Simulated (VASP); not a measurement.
# The crystal structure of MnSe

MnSe, cubic, space group Fm3̄m (No. 225), with a = 5.259 Å. The picture shows the structure after relaxing cell and atoms with PBEsol in VASP.

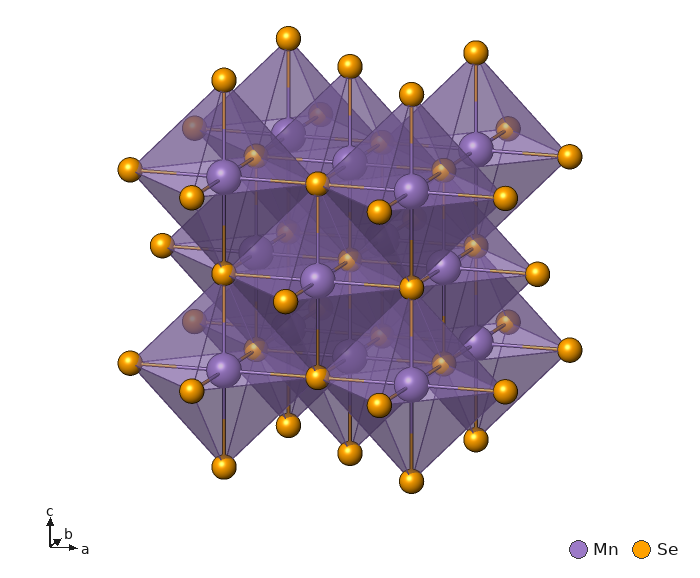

The Mn atoms sit inside the shaded polyhedra. The frame is the conventional cell. Atoms beyond the cell are drawn where they complete the neighbours of those inside.

Each Mn has six Se neighbours, 2.63 Å away, at the corners of a regular octahedron. The MnSe₆ octahedra share edges and corners with one another. Each Se is bound to six Mn. Taken together, the bonds run through the whole crystal in three dimensions.

With 4 formula units in a cell of 145.4 Å³ the density is 6.12 g/cm³. The relaxed cell's volume is 9.7 % smaller than the measured one.

Cost of the run (VASP, cell relaxation, PBEsol, spin-polarised, MnSe, 2 atoms, k-mesh 7×7×7, cutoff 520 eV): 41 s of wall time on 2 MPI ranks of Intel Xeon Platinum 8488C (Sapphire Rapids), shared host.
